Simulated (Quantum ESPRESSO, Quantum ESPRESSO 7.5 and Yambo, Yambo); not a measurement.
**BaTiO3 (P4mm): bands and cutoff in G0W0 with Yambo**

Wanted: a converged G0W0 gap of BaTiO3 (P4mm), or an estimate of the limit.

Main program and level: Quantum ESPRESSO 7.5 and Yambo 5.3.0; PBE and many-body steps on it, plane waves.

## (1) Starting point

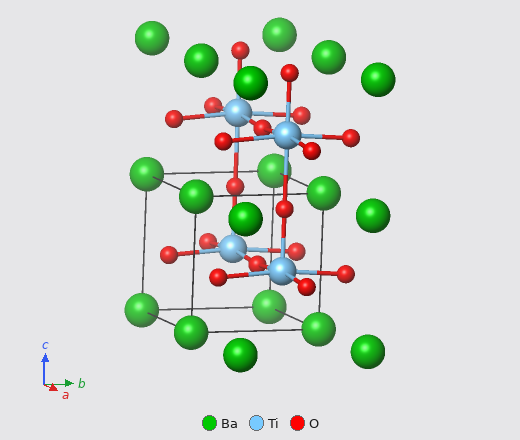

The starting structure, seen slightly off an axis (barium green, titanium blue, oxygen red). 2×1×2 cells are drawn. Some periodic images of atoms are drawn too.

As a file:

```cif
data_structure
_symmetry_space_group_name_H-M 'P 1'
_symmetry_Int_Tables_number 1
_cell_length_a 3.9905
_cell_length_b 3.9905
_cell_length_c 4.0230
_cell_angle_alpha 90.000
_cell_angle_beta 90.000
_cell_angle_gamma 90.000
_cell_volume 64.06
loop_
_atom_site_label
_atom_site_type_symbol
_atom_site_fract_x
_atom_site_fract_y
_atom_site_fract_z
_atom_site_occupancy
Ba1 Ba 0.00000 0.00000 0.00000 1
Ti2 Ti 0.50000 0.50000 0.52200 1
O3 O 0.50000 0.50000 0.97900 1
O4 O 0.50000 0.00000 0.48800 1
O5 O 0.00000 0.50000 0.48800 1
```

The cell and positions come from the Crystallography Open Database and are kept as given unless a step says otherwise. Spin-orbit coupling is left out unless a step names it.

## (2) Empty states on the mesh, 4×4×4 mesh, 287 bands

This step: Quantum ESPRESSO 7.5; DFT, PBE, plane waves, norm-conserving pseudopotentials.

The sums over transitions need many empty states on a uniform mesh; this step solves for them.

The input, pw.in:

```
&control
  calculation = 'nscf'
  prefix = 'x'
  outdir = 'o'
  pseudo_dir = 'pseudo'
/
&system
  ibrav = 0
  nat = 5
  ntyp = 3
  ecutwfc = 76.0
  nbnd = 287
  force_symmorphic = .true.
/
&electrons
  conv_thr = 1e-9
  electron_maxstep = 80
  diago_full_acc = .true.
  diago_thr_init = 5e-6
/
ATOMIC_SPECIES
  Ba 137.33 Ba.upf
  Ti 47.867 Ti.upf
  O 15.999 O.upf
CELL_PARAMETERS angstrom
  3.9904800000 0.0000000000 0.0000000000
  0.0000000000 3.9904800000 0.0000000000
  0.0000000000 0.0000000000 4.0230300000
ATOMIC_POSITIONS crystal
  Ba 0.0000000000 0.0000000000 0.0000000000
  Ti 0.5000000000 0.5000000000 0.5220000000
  O 0.5000000000 0.5000000000 0.9790000000
  O 0.5000000000 0.0000000000 0.4880000000
  O 0.0000000000 0.5000000000 0.4880000000
K_POINTS automatic
  4 4 4 0 0 0
```

Started as:

```console
$ OMP_NUM_THREADS=1 mpirun -n 4 pw.x -nk 4 -in pw.in > pw.out
```

The log of the run:

```text
Program PWSCF v.7.5 starts

     This program is part of the open-source Quantum ESPRESSO suite
     for quantum simulation of materials; please cite
         "P. Giannozzi et al., J. Phys.:Condens. Matter 21 395502 (2009);
         "P. Giannozzi et al., J. Phys.:Condens. Matter 29 465901 (2017);
         "P. Giannozzi et al., J. Chem. Phys. 152 154105 (2020);
     in publications or presentations arising from this work. More details at

     Atomic positions and unit cell read from directory:
     o/x.save/

     Message from routine setup:
[...]
52.2417  52.2417  54.2265  54.5769  54.5769  55.3029  55.3029  56.0633
     [... 24 further rows ...]
   145.3299 145.5824 145.5824 145.8906 147.1656 147.1656 147.4259 148.2985
   148.7008 148.7008 148.7238 149.0941 149.4812 149.4812 149.4856

          k = 0.0000 0.2500 0.0000 (  4821 PWs)   bands (ev):

     [... further k-points ...]

     highest occupied, lowest unoccupied level (ev):    10.4956   12.3468

     XML data file, pseudopotentials, collected wavefunctions

=------------------------------------------------------------------------------=
   JOB DONE.
=------------------------------------------------------------------------------=
```

Elapsed: 79 s, on 4 MPI ranks of Arm Neoverse V2, shared host; peak memory 0.71 GiB; 5.2 min of CPU time.

Numbers from this step:

```yaml
gap: 1.851 eV
k_of_the_valence_top: -0.5, -0.5, -0.5
k_of_the_conduction_bottom: 0, 0, 0
least_direct_gap: 2.222 eV
k_points_computed: 18
lowest_point_of_the_top_converged_band_above_the_valence_top: 134.6930 eV
```

On this mesh the gap is 1.851 eV.

The density comes from a self-consistent run that is not shown.

## (3) Conversion and set-up

This step: Yambo 5.3.0; conversion and set-up on PBE, plane waves, norm-conserving pseudopotentials.

The states are converted to the many-body program's format and the q mesh is built.

Started as:

```console
$ (cd o/x.save; p2y > p2y.log; mv SAVE ../..); yambo > setup.log
```

The log of the run:

```text
 Yambo, version 5.3.0

 [02] CORE Variables Setup
 =========================

  [02.01] Unit cells
  ==================

  Cell kind             :  Unknown
  Atoms in the cell     :  Ba  Ti  O
  number of Ba atoms    :  1
  number of Ti atoms    :  1
  number of O  atoms    :  3

  List of atomic masses
  Mass of Ba    :  137.3300
  Mass of Ti    :  47.86700
  Mass of O     :  15.99900

  List of atomic coordinates    : [cc]
  Ba1       :  0.000000  0.000000  0.000000  order 1
  Ti1       :  3.770457  3.770457  3.968466  order 2
[...]
K/Q-points units:
 rlu = crystal or reduced units; cc = cartesian coordinates; iku = interal k-units

 Q [ 1]         [rlu]:  0.000000  0.000000  0.000000
 Q [ 2]         [rlu]:  0.000000  0.000000  0.250000
 Q [ 3]         [rlu]:  0.000000  0.000000 -0.500000
[...]
Q [ 8]         [rlu]:  0.000000 -0.500000  0.250000
 Q [ 9]         [rlu]:  0.000000 -0.500000 -0.500000
 Q [10]         [rlu]:  0.250000  0.250000  0.000000
     [... 6 further rows ...]
 Q [17]         [rlu]: -0.500000 -0.500000  0.250000
 Q [18]         [rlu]: -0.500000 -0.500000 -0.500000

  [03.01] X indexes
  =================

   [03.01.01] Sigma indexes
   ========================

 [06] Game Over & Game summary
```

## (4) 53 bands, 68 eV

G0W0 replaces the xc potential by the self-energy, built once from these orbitals. Only a window of levels is corrected, while the sums run over the empty bands that the input names.

This step: G0W0 on PBE, plane waves, norm-conserving pseudopotentials.

The input, gw1.in:

```
HF_and_locXC
gw0
dyson
ppa
em1d
rim_cut
RandQpts= 1000000
RandGvec= 1 RL
EXXRLvcs= 76 Ry
VXCRLvcs= 304 Ry
Chimod= "HARTREE"
% BndsRnXp
 1 | 53 |
%
NGsBlkXp= 5 Ry
% LongDrXp
 1 | 1 | 1 |
%
% GbndRnge
 1 | 53 |
%
DysSolver= "n"
ExtendOut
PPAPntXp= 27.21138 eV
% QPkrange
 18 | 18 | 19 | 22 |
 1 | 1 | 19 | 22 |
%
```

Started as:

```console
$ OMP_NUM_THREADS=1 mpirun -n 4 yambo -F gw1.in -J gw1 -C gw1 > gw1.log
```

The log of the run:

```text
 Yambo, version 5.3.0

 [02] CORE Variables Setup
 =========================

  [... cell, symmetries and grids as in the set-up ...]

  [02.05] Energies & Occupations
  ==============================

  [X] === General ===
  [X] Electronic Temperature                        :  0.000000  0.000000 [eV K]
  [X] Bosonic    Temperature                        :  0.000000  0.000000 [eV K]
  [X] Finite Temperature mode                       : no
  [X] El. density                                   :  0.62439E+24 [cm-3]
  [X] Fermi Level                                   :  10.49564 [eV]

  [X] === Gaps and Widths ===
  [X] Conduction Band Min                           :  1.851171 [eV]
  [X] Valence Band Max                              :  0.000000 [eV]
  [X] Filled Bands                                  :  20
  [X] Empty Bands                                   :   21  287
  [X] Direct Gap                                    :  2.221732 [eV]
  [X] Direct Gap localized at k                     :  1
  [X] Indirect Gap                                  :  1.851171 [eV]
  [X] Indirect Gap between kpts                     :  18   1
  [X] Last valence band width                       :  0.967689 [eV]
  [X] 1st conduction band width                     :  2.396446 [eV]

 [03] Transferred momenta grid and indexing
 ==========================================

 IBZ Q-points                                      :  18
 BZ  Q-points                                      :   64

 K/Q-points units:
 rlu = crystal or reduced units; cc = cartesian coordinates; iku = interal k-units

 Q [ 1]         [rlu]:  0.000000  0.000000  0.000000
 Q [ 2]         [rlu]:  0.000000  0.000000  0.250000
 Q [ 3]         [rlu]:  0.000000  0.000000 -0.500000
 Q [ 4]         [rlu]:  0.000000  0.250000  0.000000
 Q [ 5]         [rlu]:  0.000000  0.250000  0.250000
 Q [ 6]         [rlu]:  0.000000  0.250000 -0.500000
 Q [ 7]         [rlu]:  0.000000 -0.500000  0.000000
 Q [ 8]         [rlu]:  0.000000 -0.500000  0.250000
 Q [ 9]         [rlu]:  0.000000 -0.500000 -0.500000
 Q [10]         [rlu]:  0.250000  0.250000  0.000000
     [... 6 further rows ...]
 Q [17]         [rlu]: -0.500000 -0.500000  0.250000
 Q [18]         [rlu]: -0.500000 -0.500000 -0.500000

 [04] Coloumb potential Random Integration (RIM)
 ===============================================

  [04.01] RIM initialization
  ==========================

  * Diagonal components only detected *

  8 x (sBL volume)        :  0.071722 [a.u.]
  sBZ random points       :  1000000
  Points outside the sBZ  :   7992674
  RL volume               :  0.573772 [a.u.]
  Integrated volume       :  0.574298 [a.u.]

  [04.02] RIM integrals
  =====================

  Gamma point sphere radius             :  0.075365 [a.u.]
  Points outside the sphere             :   799811
  [Int_sBZ(q=0) 1/q^2]*(Vol_sBZ)^(-1/3) =:  7.678270
                                 should be <:  7.795600

  Summary of Coulomb integrals for non-metallic bands |Q|[au] RIM/Bare

  Q [1] 0.100000E-4 0.984949 * Q [2] 0.206618 1.046119
  Q [4] 0.208303 1.052505 * Q [5] 0.293396 1.049018
  Q [10] 0.294585 1.050977 * Q [11] 0.359821 1.035731
  Q [3] 0.413236 1.019402 * Q [7] 0.416606 1.019496
  Q [6] 0.462768 1.018035 * Q [8] 0.465029 1.017337
  Q [13] 0.465780 1.017829 * Q [12] 0.507488 1.016008
  Q [14] 0.509551 1.015385 * Q [9] 0.586792 1.011894
  Q [16] 0.589170 1.011790 * Q [15] 0.622667 1.010825
  Q [17] 0.624350 1.010447 * Q [18] 0.719643 1.008389

 [WARNING] [Xp] User bands 1-53 break level degeneracy

 [05] Dipoles
 ============

  [05.01] Setup: observables and procedures
  =========================================

  [WARNING] [x,Vnl] slows the Dipoles computation. To neglect it rename the ns.kb_pp file

 [06] Dynamic Dielectric Matrix (PPA)
 ====================================

 [WR./gw1//ndb.pp]---------------------------------------------------------------
  Brillouin Zone Q/K grids (IBZ/BZ)                :   18   64   18   64
  RL vectors                                       :   5983 [WF]
[...]
X matrix size                                    :   89
  X band range                                     :    1   53
  X e/h energy range                               : -1.000000 -1.000000 [eV]
  X Time ordering                                  : R
  X Hxc Kernel                                     : HARTREE
  X Drude frequency                                :  0.000000  0.000000
  X poles                                          :  100.0000 [o/o]
  RL vectors in the sum                            :   5983
  [r,Vnl] included                                 : yes
  Field direction                                  :  0.577350E-5  0.577350E-5  0.577350E-5
  BZ energy Double Grid                            : no
  BZ energy DbGd points                            : 0
  BZ Q point size factor                           : -1.000000
  X Optical Averaged directions                    : none

 [07] Local Exchange-Correlation + Non-Local Fock
 ================================================

 [VXC] Plane waves :   38715
 [EXS] Plane waves :   4897

 QP @ state[ 1 ] K range:  1  1
 QP @ state[ 1 ] b range:  19  22
 QP @ state[ 2 ] K range:  18  18
 QP @ state[ 2 ] b range:  19  22

 [xc] Functional : Perdew, Burke & Ernzerhof(X)+Perdew, Burke & Ernzerhof(C)
 [xc] LIBXC used to calculate xc functional
  PP Number of Atomic Species                      :  3
  NLCC RL compoments                               :   38715
  PP Number of Atomic Species                      :  3
  NLCC RL compoments                               :   38715

 [xc] E_xc :  -21.67922 [Ha]
      E_xc :  -43.35844 [Ry]

  Local XC kind (lXC) : Perdew, Burke & Ernzerhof(X)+Perdew, Burke & Ernzerhof(C)
  Non-Local XC kind (nlXC) : Hartree-Fock

  Corrections @ K [1] :  [eV]
 <19|nlXC|19> = -24.43206  0.17587E-16 <19|lXC|19> = -20.00498 -0.37763E-15
 <20|nlXC|20> = -24.43191 -0.27935E-17 <20|lXC|20> = -20.00498 -0.18882E-15
 <21|nlXC|21> = -11.39896  0.23850E-17 <21|lXC|21> = -18.77475  0.000000
 <22|nlXC|22> = -12.09061 -0.10896E-17 <22|lXC|22> = -19.06031  0.37763E-15

  Corrections @ K [18] :  [eV]
 <19|nlXC|19> = -24.90329  0.24303E-16 <19|lXC|19> = -19.96286 -0.37763E-15
 <20|nlXC|20> = -24.96123  0.24942E-17 <20|lXC|20> = -20.00654  0.18882E-15
 <21|nlXC|21> = -13.09651 -0.83928E-18 <21|lXC|21> = -21.85264  0.000000
 <22|nlXC|22> = -13.21928  0.47049E-18 <22|lXC|22> = -21.85357 -0.18882E-15

  [07.01] Hartree-Fock occupations report
  =======================================

  [Hartree-Fock] === General ===
  [Hartree-Fock] Electronic Temperature             :  0.000000  0.000000 [eV K]
  [Hartree-Fock] Bosonic    Temperature             :  0.000000  0.000000 [eV K]
  [Hartree-Fock] Finite Temperature mode            : no
  [Hartree-Fock] El. density                        :  0.62439E+24 [cm-3]
  [Hartree-Fock] Fermi Level                        :  10.49564 [eV]

  [Hartree-Fock] === Gaps and Widths ===
  [Hartree-Fock] Conduction Band Min                :  1.925171 [eV]
  [Hartree-Fock] Valence Band Max                   : -0.036277 [eV]
  [Hartree-Fock] Filled Bands                       :  20
  [Hartree-Fock] Empty Bands                        :   21  287
  [Hartree-Fock] Direct Gap                         :  2.473257 [eV]
  [Hartree-Fock] Direct Gap localized at k          :  2
  [Hartree-Fock] Indirect Gap                       :  1.961449 [eV]
  [Hartree-Fock] Indirect Gap between kpts          :  17   2
  [Hartree-Fock] Last valence band width            :  4.918411 [eV]
  [Hartree-Fock] 1st conduction band width          :  11.07858 [eV]

 [08] Dyson equation: Newton solver
 ==================================

  [08.01] G0W0 (W PPA)
  ====================

  [  GW  ] Bands range     :    1   53
  [GW/PPA] G damping       :  0.100000 [eV]

  QP @ state[ 1 ] K range:  1  1
  QP @ state[ 1 ] b range:  19  22
  QP @ state[ 2 ] K range:  18  18
  QP @ state[ 2 ] b range:  19  22

   Sc/G bands                                       :    1   53
   Sc/G damping                                     :  0.100000 ev
   Sc bands terminator                              : no
   Sx RL components                                 :   4897

   QP @ state[ 1 ] K range                          :  1  1
   QP @ state[ 1 ] b range                          :  19  22
   QP @ state[ 2 ] K range                          :  18  18
   QP @ state[ 2 ] b range                          :  19  22
   GF energies kind                                 : Perdew, Burke & Ernzerhof(X)+Perdew, Burke & Ernzerhof(C)
   GF WF`s kind                                     : Perdew, Burke & Ernzerhof(X)+Perdew, Burke & Ernzerhof(C)
   Xs energies kind                                 : Perdew, Burke & Ernzerhof(X)+Perdew, Burke & Ernzerhof(C)
   Xs WF`s kind                                     : Perdew, Burke & Ernzerhof(X)+Perdew, Burke & Ernzerhof(C)

 [11] Game Over & Game summary
```

Numbers from this step:

```
G0W0 gap on the points computed              : 3.450 eV
starting gap on the mesh                     : 1.851 eV
k of the valence top                         : -0.5, -0.5, -0.5
k of the conduction bottom                   : 0, 0, 0
least direct G0W0 gap on the computed points : 3.803 eV
Z at the valence top                         : 0.7642
Z at the conduction bottom                   : 0.7789
```

The gap on the mesh goes from 1.85 eV to 3.45 eV, a correction of +1.60 eV.

(Continued in part 2 of 2.)

[Paths, hosts, dates, memory and timing lines, banners, echoed tables and standing remarks are left out of the program output.]

[Logs are printed without paths, hosts, clocks, repeated set-up lines and the standing remarks that a program may print on its own settings, such as how far it seeks lower states.]

[Runs of the session that timed out or met a known fault of the program may be left out.]

[Hosts, paths, dates, database ids (printed as entryN), source tags and the programs' standing remarks are cut or masked in the printed files.]
